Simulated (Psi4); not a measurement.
**H2CO (formaldehyde) at SVWN5/def2-TZVPP**

What is the vertical ionisation energy of H2CO (formaldehyde) at SVWN5/def2-TZVPP? 

Program for the calculation: Psi4 1.11.

**The experiment to reproduce.**

NIST CCCBDB quotes, for the gas: vertical ionisation energy 10.88 eV; dipole moment 2.33 D.

The results are compared with them further down.

### 1 Starting point

H2CO: 4 atoms, total charge 0, spin state singlet. SMILES: `C=O`. Geometry: relaxed at PBE0-D4/def2-TZVP.

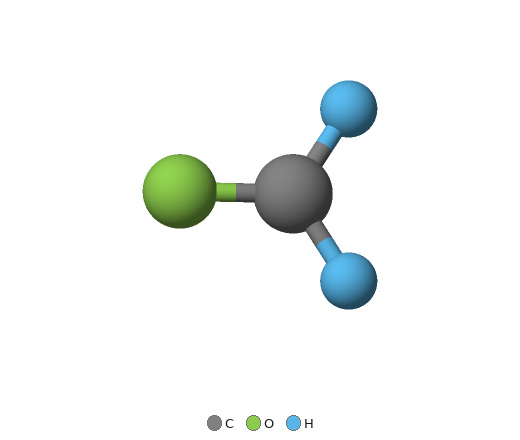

The structure, seen from a chosen angle (carbon grey, oxygen green, hydrogen blue).

### 2 The energy at SVWN5/def2-TZVPP

The input, input.dat:

```
memory 1.6 GB

molecule molecule1 {
  C
  O 1 1.195366
  H 1 1.108684 2 122.0273
  H 1 1.108774 3 115.9503 2 179.9965
  symmetry c1
  no_reorient
  no_com
}

set basis def2-TZVPP
set reference rks
set puream true
set e_convergence 1e-09
set d_convergence 1e-08
set scf_type pk
set dft_radial_points 99
set dft_spherical_points 590

e, wfn = energy("scf", dft_functional={"name": "SVWN5", "x_functionals": {"LDA_X": {}}, "c_functionals": {"LDA_C_VWN": {}}}, return_wfn=True)
oeprop(wfn, "MAYER_INDICES", "WIBERG_LOWDIN_INDICES", "QUADRUPOLE", title="SCF")
```

The run is started by

```console
$ psi4 input.dat output.dat -n 1
```

output.dat:

```text
[...]
  Running in c1 symmetry.
[...]
  Nuclear repulsion =   31.458071317381854
[...]
  Multiplicity = 1
[...]
  Nalpha       = 8
  Nbeta        = 8
[...]
    Number of basis functions: 90
[...]
   @RKS iter   1:  -113.46348738226128   -2.09375e-01   7.11207e-03 DIIS/ADIIS
[...]
   @RKS iter  10:  -113.64067831900819   -4.97380e-13   2.57294e-09 DIIS
[...]
    Orbital Energies [Eh]
    ---------------------
    Doubly Occupied:
       1A    -18.630079     2A     -9.878918     3A     -0.980713
       4A     -0.573746     5A     -0.451359     6A     -0.407829
       7A     -0.381829     8A     -0.230588
[...]
  @RKS Final Energy:  -113.64067831900819
   => Energetics <=
    Nuclear Repulsion Energy =             31.4580713173818545
    One-Electron Energy =                -217.7387524967637944
    Two-Electron Energy =                  86.3853440706911329
    DFT Exchange-Correlation Energy =     -13.7453412103173864
    Empirical Dispersion Energy =           0.0000000000000000
    VV10 Nonlocal Energy =                  0.0000000000000000
    Total Energy =                       -113.6406783190081882
[...]
 Multipole Moments:
 ------------------------------------------------------------------------------------
     Multipole            Electronic (a.u.)      Nuclear  (a.u.)        Total (a.u.)
 ------------------------------------------------------------------------------------
 L = 1.  Multiply by 2.5417464519 to convert [e a0] to [Debye]
 Dipole X            :          0.0000435           -0.0000532           -0.0000097
 Dipole Y            :          0.0001503           -0.0001107            0.0000396
 Dipole Z            :          1.3548738           -2.2199749           -0.8651010
 Magnitude           :                                                    0.8651010
 L = 2.  Multiply by 1.3450342976 to convert [e a0^2] to [Debye ang]
 Quadrupole XX       :         -8.7539259            0.0000000           -8.7539259
 Quadrupole XY       :         -0.0002049            0.0002044           -0.0000005
[...]
```

Run time: 6.3 s. Hardware: 1 thread of AMD EPYC 9B14 (Zen 4), shared host; peak memory 0.48 GiB.

### 3 The doublet cation: energy and forces at USVWN5/def2-TZVPP

The input, calc.in:

```
memory 1600 MB

molecule mol {
  1 2
  C     -0.00529123    -0.00415740    -0.00623610
  O      1.30769048     1.02876690     1.51423754
  H     -1.02952279     1.05767971    -1.49382850
  H     -0.27268748    -2.08228922    -0.01417295
  units au
  symmetry c1
}

set {
  basis                def2-TZVPP
  reference            uks
  puream               true
  e_convergence        1e-09
  d_convergence        1e-08
  scf_type             pk
  dft_radial_points    99
  dft_spherical_points 590
  maxiter              100
}

e, wfn = gradient('scf', dft_functional={"name": "SVWN5", "x_functionals": {"LDA_X": {}}, "c_functionals": {"LDA_C_VWN": {}}}, return_wfn=True)
oeprop(wfn, 'MAYER_INDICES', 'DIPOLE', 'QUADRUPOLE')
print_variables()
```

The run is started by

```console
$ psi4 -i calc.in -o calc.out -n 1
```

calc.out, cut to the lines that bear on the results:

```text
[...]
  Running in c1 symmetry.
[...]
  Nuclear repulsion =   31.458073210444926
[...]
  Multiplicity = 2
[...]
  Nalpha       = 8
  Nbeta        = 7
[...]
    Number of basis functions: 90
[...]
   @UKS iter   1:  -113.19609936075658    5.80133e-02   3.65005e-03 ADIIS/DIIS
[...]
   @UKS iter  11:  -113.24025809564259   -1.19371e-12   1.17482e-09 DIIS
[...]
   @S^2 Observed:                7.538623678E-01
[...]
  @UKS Final Energy:  -113.24025809564259
   => Energetics <=
    Nuclear Repulsion Energy =             31.4580732104449261
    One-Electron Energy =                -211.7972395403049859
    Two-Electron Energy =                  80.4736212809176408
    DFT Exchange-Correlation Energy =     -13.3747130467001600
    Empirical Dispersion Energy =           0.0000000000000000
    VV10 Nonlocal Energy =                  0.0000000000000000
    Total Energy =                       -113.2402580956425879
[...]
  -Total Gradient:
     Atom            X                  Y                   Z
    ------   -----------------  -----------------  -----------------
       1       -0.027376193397    -0.021495880346    -0.031715176251
       2        0.018258256773     0.014364206334     0.021146002805
       3        0.008051090130    -0.010885054767     0.012105861293
       4        0.001066923442     0.018016789116    -0.001536598346
[...]
 Multipole Moments:
 ------------------------------------------------------------------------------------
     Multipole            Electronic (a.u.)      Nuclear  (a.u.)        Total (a.u.)
 ------------------------------------------------------------------------------------
 L = 1.  Multiply by 2.5417464519 to convert [e a0] to [Debye]
 Dipole X            :          0.4606514           -1.2903665           -0.8297152
 Dipole Y            :          0.3624121           -1.0152113           -0.6527992
 Dipole Z            :          0.5333950           -1.4941846           -0.9607896
 Magnitude           :                                                    1.4274771
 L = 2.  Multiply by 1.3450342976 to convert [e a0^2] to [Debye ang]
 Quadrupole XX       :        -15.8058132            9.7119151           -6.0938981
 Quadrupole XY       :         -5.7523240            6.2270580            0.4747340
[...]
```

Wall time 13 s (1 thread of AMD EPYC 9B14 (Zen 4), shared host); peak memory 0.48 GiB.

### 4 What came out

Level: SVWN5/def2-TZVPP.

| quantity | value |
| --- | --- |
| singlet H2CO: total energy | -113.64068 Eh |
| singlet H2CO: dipole moment | 2.20 D |
| singlet H2CO: HOMO energy | -6.27 eV |
| singlet H2CO: LUMO energy | -2.79 eV |
| singlet H2CO: HOMO–LUMO gap | 3.49 eV |
| doublet cation: total energy | -113.24026 Eh |
| doublet cation: HOMO energy (highest over α and β) | -17.22 eV |
| doublet cation: LUMO energy (lowest over α and β) | -15.61 eV |
| doublet cation: ⟨S²⟩ | 0.754 |
| doublet cation: largest force on an atom | 2.421 eV/Å |
| vertical ionisation energy (to the doublet cation) | 10.896 eV |

What this shows: Removing an electron at fixed nuclei costs 10.90 eV (1051 kJ/mol). The negative HOMO energy of the first species, 6.27 eV, lies 4.62 eV below that difference. The measured vertical value is 10.88 eV (NIST CCCBDB): this level is 0.02 eV (0.1 %) too high. At SVWN5/def2-TZVPP: Experiment gives 2.33 D for the dipole moment (NIST CCCBDB), so the computed value is 0.13 D (6 %) too low.
